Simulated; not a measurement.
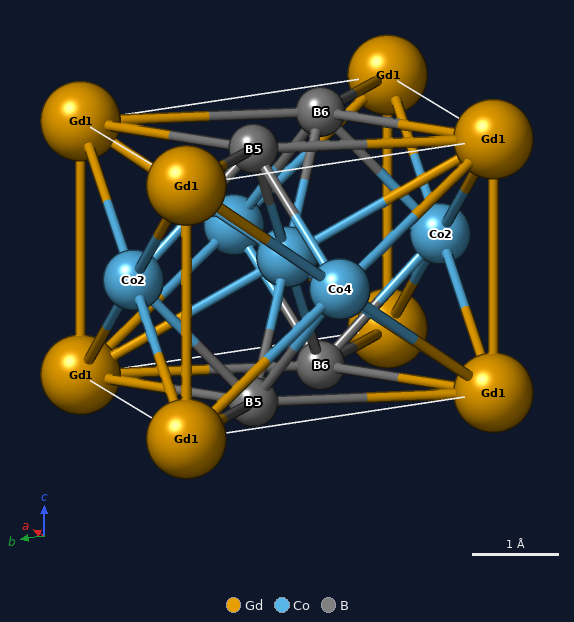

**Figure 1.** The structure (ball-and-stick view of the cell of the calculation, seen at an oblique angle; atoms are numbered from 1 in the order of the input).

# GdCo₃B₂: single-point calculation (part 1 of 2)

- system: GdCo₃B₂ (P6/mmm, 6 atoms in the cell)
- method: DFT r2SCAN, scalar-relativistic, plane waves, PAW, spin-polarised

The structure derives from an entry of the Crystallography Open Database. Figures and captions count atoms from 1; the log counts them from 0 in places.

## The input
```yaml
crystal:
  lattice:
    - [5.0286252702, 0.0, 0.0]
    - [-2.5143126351, 4.3549172301, 0.0]
    - [0.0, 0.0, 3.0078053018]
  atoms:
    - { symbol: Gd, position: [0.0, 0.0, 0.0], spin: 7.0 }
    - { symbol: Co, position: [0.5, 0.0, 0.5], spin: 1.5 }
    - { symbol: Co, position: [0.5, 0.5, 0.5], spin: 1.5 }
    - { symbol: Co, position: [0.0, 0.5, 0.5], spin: 1.5 }
    - { symbol: B, position: [0.3333333333, 0.6666666667, 0.0] }
    - { symbol: B, position: [0.6666666667, 0.3333333333, 0.0] }
basis:
  ecutwfc: 500
  ecutrho_ratio: 4
kpoints:
  mp_grid: { grid: [6, 6, 10] }
hamiltonian:
  xc: r2scan
scf:
  occupations: { method: gaussian, width: 0.05 }
output:
  forces: true
  stress: true
  eigenvalues: true
  populations: true
  hubbard: { sites: [{ species: Gd, l: f }] }
  write_density: true
  write_potential: true
  elf: true
  volumetric_format: npy
magnetization:
  spin_polarized: true
```

Launched with:
```bash
dft run input.yaml --threads 4 --pin off --max-ram 8192MiB --backend cpu --events-out ev --progress --plain --runs-dir out
```

## Log
```
Gd: projections on atomic orbitals take those of the free atom [Kr 4d10] 4f7 5s2 5p6 5d1 6s2, of charge +0.00 (hamiltonian.pseudopotentials.projection_atoms); the dataset's partial waves leave at most 2.5e-4 of an orbital's norm unspanned inside its sphere
Engine: dft, x86_64-unknown-linux-gnu
Pseudopotentials: kind: paw
Pseudopotential: Gd, paw, valence charge 18, recommended cutoff 500 eV (meta_gga), Gd.paw
Pseudopotential: Co, paw, valence charge 17, recommended cutoff 500 eV (meta_gga), Co.paw
Pseudopotential: B, paw, valence charge 3, recommended cutoff 500 eV (meta_gga), B.paw
Functional definition: r2SCAN
  parameter k0 = 0.174
  parameter k1 = 0.065
  parameter a1 = 4.9479
  exchange = r2scan_x(k0 = k0, k1 = k1, a1 = a1)
  correlation = r2scan_c
Crystal: 6 atoms, lattice volume = 65.869 Å³
Basis set: ecut = 500 eV, 1673 PW (Γ), exchange–correlation on 160×160×96 points (64 copies of the dense FFT grid, shifted against one another)
Bands: 52, of which v1, the nominal top of the filled ones, is band 38 counted from 1 (37 counted from 0)
Symmetry: 24 space group operations
Space group: P6/mmm (ITA 191), of the structure as read, at distance tolerance 4.0e-5 Å
Magnetic group: BNS 191.233 (UNI 1463), of the structure as read, at distance tolerance 4.0e-5 Å
k-points: 42 of 360
Non-local potential: Gd, projectors of the file, l = 0: 3, l = 1: 2, l = 2: 2, l = 3: 3
Non-local potential: Co, projectors of the file, l = 0: 3, l = 1: 2, l = 2: 3, l = 3: 1
Non-local potential: B, projectors of the file, l = 0: 2, l = 1: 2, l = 2: 1
PAW form: soft (Blöchl's): semilocal exchange-correlation on the pseudo side does not see the compensation charge
PAW frozen core: Gd, regenerated for the run's functional (the file was generated under x = pbe(κ = 0.804, μ = 0.2195149727645171), c = pbe(β = 0.06672455060314922))
PAW frozen core: Co, regenerated for the run's functional (the file was generated under x = pbe(κ = 0.804, μ = 0.2195149727645171), c = pbe(β = 0.06672455060314922))
PAW frozen core: B, regenerated for the run's functional (the file was generated under x = pbe(κ = 0.804, μ = 0.2195149727645171), c = pbe(β = 0.06672455060314922))
PAW one-centre angular grid: Gd, 2702 points (default); XC on 224 Gauss nodes
PAW one-centre angular grid: Co, 590 points (default); XC on 160 Gauss nodes
PAW one-centre angular grid: B, 302 points (default); XC on 160 Gauss nodes
Initial density: superposition of atomic densities (chi_scale 0.1, normalization cell, long waves kept (reshape's long-wave potential 0.00 eV rms))
Starting moments: Σ|m| = 11.5 μB on 4 of 6 sites
Initial wavefunctions: pseudopotential atomic-orbital guess
Functional: x = r2scan, c = r2scan; τ floored in thin density (d = 2e-4 eV/Å³)
SCF iter   1: F=—  HF=-25060.388123 eV  |F-HF|=—  |Δ(HF+E_count)|=         —  Δρ=1.37e-1 (↑1.35e-1 ↓1.37e-1)  dr2=3.50e1  dr2_τ=2.37e-1  dr2_m=2.52e-1  M=10.539 μB ∫|m|=11.146 μB  β_m=1.00  ethr=3.10e-3  ⟨swp⟩=5.1  Hψ=17225  notcnv=0  defer=2
Mixer restart at iter 1: flushing history
preconditioner: auto → Kerker (q_TF=auto, 2.788 Å⁻¹)  [metal: Δε(μ)=0.012 eV  Ē_g=9.556 eV  σ=0.050 eV  W_gap=0.13  n_scr=26 (ndim 8)  ℏωp=32.0 eV  f_vac=0.000  D(μ)=5.28/eV (n_scr^D=56)]
spin=Collinear: Kerker preconditioning applied to the charge; magnetization (m = ρ↑ − ρ↓) channel mixes plain (no charge-response kernel on spin).
SCF iter   2: F=—  HF=-25051.109660 eV  |F-HF|=—  |Δ(HF+E_count)|=    9.28e0  Δρ=3.20e-2 (↑2.04e-2 ↓3.20e-2)  dr2=1.36e0  dr2_τ=1.71e-1  dr2_m=5.83e-2  M=10.198 μB ∫|m|=11.234 μB  β_m=1.00  ethr=3.10e-3  ⟨swp⟩=3.0  Hψ=9979  notcnv=0  defer=305  κ⁻¹=1.0e0(r=1)
SCF iter   3: F=—  HF=-25051.892067 eV  |F-HF|=—  |Δ(HF+E_count)|=   7.82e-1  Δρ=2.65e-2 (↑1.53e-2 ↓2.65e-2)  dr2=3.10e-1  dr2_τ=1.20e-2  dr2_m=4.41e-2  M=9.846 μB ∫|m|=11.081 μB  β_m=1.00  ethr=1.81e-3  ⟨swp⟩=2.0  Hψ=5919  notcnv=0  defer=309  κ⁻¹=2.0e-2(r=2)
SCF iter   4: F=—  HF=-25053.097412 eV  |F-HF|=—  |Δ(HF+E_count)|=    1.21e0  Δρ=2.39e-2 (↑1.26e-2 ↓2.39e-2)  dr2=3.45e-1  dr2_τ=6.06e-3  dr2_m=3.04e-2  M=9.678 μB ∫|m|=10.935 μB  β_m=1.00  ethr=4.14e-4  ⟨swp⟩=2.5  Hψ=7382  notcnv=0  defer=309  κ⁻¹=1.0e-3(r=3)
SCF iter   5: F=—  HF=-25054.772839 eV  |F-HF|=—  |Δ(HF+E_count)|=    1.68e0  Δρ=1.70e-2 (↑9.34e-3 ↓1.70e-2)  dr2=3.85e-1  dr2_τ=1.18e-3  dr2_m=1.37e-2  M=9.441 μB ∫|m|=10.634 μB  β_m=1.00  ethr=4.14e-4  ⟨swp⟩=3.0  Hψ=9409  notcnv=0  defer=337  κ⁻¹=5.2e-5(r=4)
SCF iter   6: F=—  HF=-25055.183644 eV  |F-HF|=—  |Δ(HF+E_count)|=   4.11e-1  Δρ=1.55e-2 (↑6.32e-3 ↓1.55e-2)  dr2=2.04e-1  dr2_τ=9.38e-4  dr2_m=3.50e-2  M=9.280 μB ∫|m|=10.365 μB  β_m=1.00  ethr=4.14e-4  ⟨swp⟩=2.1  Hψ=5969  notcnv=0  defer=347  κ⁻¹=5.0e-5(r=5)
SCF iter   7: F=—  HF=-25055.752278 eV  |F-HF|=—  |Δ(HF+E_count)|=         —  Δρ=6.05e-2 (↑6.05e-2 ↓4.58e-2)  dr2=1.87e-1  dr2_τ=1.58e-2  dr2_m=1.64e0  M=8.216 μB ∫|m|=8.944 μB  β_m=1.00  ethr=2.72e-4  ⟨swp⟩=2.0  Hψ=5527  notcnv=0  defer=355
Mixer restart at iter 7: flushing history
SCF iter   8: F=—  HF=-25056.034856 eV  |F-HF|=—  |Δ(HF+E_count)|=   2.83e-1  Δρ=4.42e-2 (↑2.23e-2 ↓4.42e-2)  dr2=2.24e0  dr2_τ=6.83e-3  dr2_m=7.67e-2  M=8.146 μB ∫|m|=8.601 μB  β_m=1.00  ethr=6.67e-5  ⟨swp⟩=2.7  Hψ=9469  notcnv=0  defer=355
SCF iter   9: F=—  HF=-25056.073638 eV  |F-HF|=—  |Δ(HF+E_count)|=   3.88e-2  Δρ=1.53e-2 (↑5.25e-3 ↓1.53e-2)  dr2=3.95e-1  dr2_τ=9.74e-3  dr2_m=2.01e-2  M=8.089 μB ∫|m|=8.450 μB  β_m=1.00  ethr=6.67e-5  ⟨swp⟩=3.0  Hψ=10236  notcnv=0  defer=361  κ⁻¹=1.0e0(r=1)
SCF iter  10: F=—  HF=-25056.106090 eV  |F-HF|=—  |Δ(HF+E_count)|=   3.25e-2  Δρ=5.77e-3 (↑4.21e-3 ↓5.77e-3)  dr2=1.55e-1  dr2_τ=5.53e-4  dr2_m=1.18e-3  M=8.052 μB ∫|m|=8.345 μB  β_m=1.00  ethr=6.67e-5  ⟨swp⟩=2.1  Hψ=7960  notcnv=0  defer=372  κ⁻¹=2.4e-2(r=2)
SCF iter  11: F=—  HF=-25056.093592 eV  |F-HF|=—  |Δ(HF+E_count)|=   1.25e-2  Δρ=3.32e-3 (↑3.32e-3 ↓3.32e-3)  dr2=6.01e-2  dr2_τ=5.47e-4  dr2_m=2.10e-4  M=8.015 μB ∫|m|=8.274 μB  β_m=1.00  ethr=6.67e-5  ⟨swp⟩=2.3  Hψ=7097  notcnv=0  defer=376  κ⁻¹=5.1e-3(r=3)
SCF iter  12: F=—  HF=-25056.056115 eV  |F-HF|=—  |Δ(HF+E_count)|=   3.75e-2  Δρ=5.57e-3 (↑3.85e-3 ↓5.57e-3)  dr2=3.70e-2  dr2_τ=1.53e-4  dr2_m=4.99e-4  M=7.940 μB ∫|m|=8.164 μB  β_m=1.00  ethr=6.67e-5  ⟨swp⟩=2.6  Hψ=8036  notcnv=0  defer=376  κ⁻¹=7.9e-5(r=4)
SCF iter  13: F=—  HF=-25056.086581 eV  |F-HF|=—  |Δ(HF+E_count)|=   3.05e-2  Δρ=2.60e-3 (↑2.60e-3 ↓1.59e-3)  dr2=8.23e-3  dr2_τ=3.31e-5  dr2_m=1.85e-4  M=7.954 μB ∫|m|=8.197 μB  β_m=1.00  ethr=4.93e-5  ⟨swp⟩=2.0  Hψ=6520  notcnv=0  defer=397  κ⁻¹=7.0e-5(r=5)
SCF iter  14: F=—  HF=-25056.088754 eV  |F-HF|=—  |Δ(HF+E_count)|=   2.17e-3  Δρ=1.90e-3 (↑1.90e-3 ↓9.85e-4)  dr2=4.08e-3  dr2_τ=1.67e-5  dr2_m=1.64e-4  M=7.957 μB ∫|m|=8.202 μB  β_m=1.00  ethr=1.10e-5  ⟨swp⟩=1.2  Hψ=4423  notcnv=0  defer=398  κ⁻¹=3.1e-5(r=6)
SCF iter  15: F=—  HF=-25056.088547 eV  |F-HF|=—  |Δ(HF+E_count)|=   2.07e-4  Δρ=4.39e-4 (↑3.46e-4 ↓4.39e-4)  dr2=1.64e-4  dr2_τ=2.12e-6  dr2_m=4.24e-6  M=7.961 μB ∫|m|=8.205 μB  β_m=1.00  ethr=5.44e-6  ⟨swp⟩=2.0  Hψ=6742  notcnv=0  defer=398  κ⁻¹=3.6e-6(r=7)
SCF iter  16: F=—  HF=-25056.088661 eV  |F-HF|=—  |Δ(HF+E_count)|=   1.13e-4  Δρ=5.35e-4 (↑5.35e-4 ↓5.24e-4)  dr2=3.92e-4  dr2_τ=8.04e-6  dr2_m=1.23e-6  M=7.959 μB ∫|m|=8.198 μB  β_m=1.00  ethr=2.19e-7  ⟨swp⟩=2.0  Hψ=7761  notcnv=0  defer=394  κ⁻¹=2.2e-6(r=8)
SCF iter  17: F=—  HF=-25056.088903 eV  |F-HF|=—  |Δ(HF+E_count)|=   2.42e-4  Δρ=4.46e-4 (↑3.05e-4 ↓4.46e-4)  dr2=2.39e-4  dr2_τ=1.63e-6  dr2_m=4.20e-6  M=7.957 μB ∫|m|=8.196 μB  β_m=1.00  ethr=2.19e-7  ⟨swp⟩=2.0  Hψ=6680  notcnv=0  defer=394  κ⁻¹=6.3e-6(r=8)
SCF iter  18: F=—  HF=-25056.088963 eV  |F-HF|=—  |Δ(HF+E_count)|=   5.98e-5  Δρ=5.93e-5 (↑5.93e-5 ↓4.85e-5)  dr2=3.93e-6  dr2_τ=5.57e-7  dr2_m=3.95e-7  M=7.953 μB ∫|m|=8.193 μB  β_m=1.00  ethr=2.19e-7  ⟨swp⟩=2.0  Hψ=7520  notcnv=0  defer=394  κ⁻¹=2.7e-6(r=8)
SCF iter  19: F=—  HF=-25056.088965 eV  |F-HF|=—  |Δ(HF+E_count)|=   2.15e-6  Δρ=3.72e-5 (↑3.70e-5 ↓3.72e-5)  dr2=7.04e-7  dr2_τ=2.75e-8  dr2_m=6.50e-7  M=7.953 μB ∫|m|=8.193 μB  β_m=1.00  ethr=5.24e-9  ⟨swp⟩=2.1  Hψ=7549  notcnv=0  defer=394  κ⁻¹=1.4e-6(r=8)
SCF iter  20: F=—  HF=-25056.088966 eV  |F-HF|=—  |Δ(HF+E_count)|=   1.62e-6  Δρ=3.34e-5 (↑3.34e-5 ↓2.98e-5)  dr2=1.36e-6  dr2_τ=1.20e-8  dr2_m=1.40e-8  M=7.953 μB ∫|m|=8.192 μB  β_m=1.00  ethr=9.39e-10  ⟨swp⟩=2.4  Hψ=7612  notcnv=0  defer=394  κ⁻¹=8.0e-6(r=8)
SCF iter  21: F=—  HF=-25056.088966 eV  |F-HF|=—  |Δ(HF+E_count)|=   7.44e-8  Δρ=1.26e-5 (↑8.71e-6 ↓1.26e-5)  dr2=2.29e-7  dr2_τ=5.86e-9  dr2_m=7.51e-9  M=7.954 μB ∫|m|=8.192 μB  β_m=1.00  ethr=9.39e-10  ⟨swp⟩=2.0  Hψ=7528  notcnv=0  defer=394  κ⁻¹=5.0e-6(r=8)
SCF iter  22: F=—  HF=-25056.088967 eV  |F-HF|=—  |Δ(HF+E_count)|=   4.48e-7  Δρ=6.40e-6 (↑5.39e-6 ↓6.40e-6)  dr2=4.25e-8  dr2_τ=1.38e-9  dr2_m=1.79e-9  M=7.953 μB ∫|m|=8.192 μB  β_m=1.00  ethr=3.05e-10  ⟨swp⟩=2.0  Hψ=7011  notcnv=0  defer=394  κ⁻¹=7.7e-7(r=8)
SCF iter  23: F=-25056.088967 eV  HF=-25056.088967 eV  |F-HF|=5.64e-9  |Δ(HF+E_count)|=   8.39e-8  Δρ=1.06e-5 (↑3.80e-6 ↓1.06e-5)  dr2=7.19e-8  dr2_τ=5.03e-10  dr2_m=1.10e-8  M=7.953 μB ∫|m|=8.192 μB  ethr=5.67e-11  ⟨swp⟩=13.0  Hψ=32173  notcnv=0
SCF 1 converged in 23 iterations: F = -25056.088967 eV  dr2 = 7.19e-8
  greatest PAW one-centre occupation: 1.002 electrons in one spin orbital (limit 2), on the Co atom at site 1 (counted from 0), in its partial waves of l = 1
```

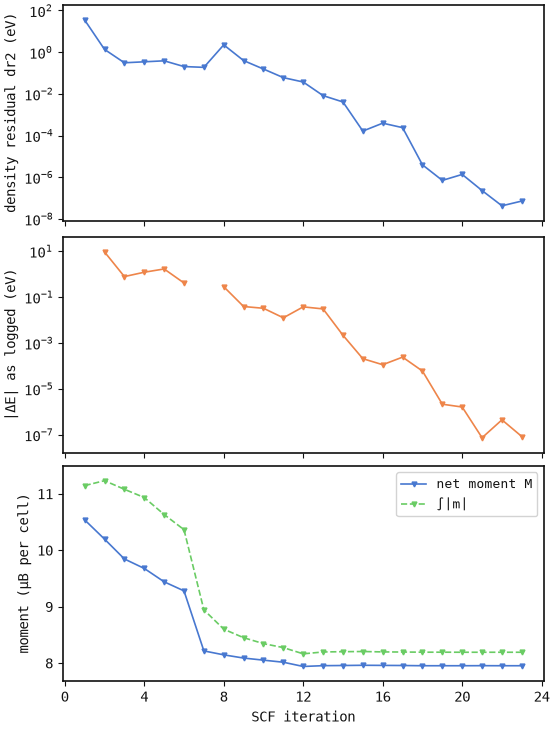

**Figure 2.** Convergence of the self-consistent field: density residual dr2, size of the energy change and magnetic moment against the SCF iteration. The residual falls unevenly and jumps up by a factor of two or more 2 times on the way down. The net moment goes from 10.5 to 8.0 μB per cell.

Run time: the r2SCAN single point behind this (6 atoms in its input) took 18 s on 4 threads of Intel Xeon Gold 6455B (Sapphire Rapids), with a peak memory of 0.87 GiB. The host was shared with other jobs. The program was a development build.
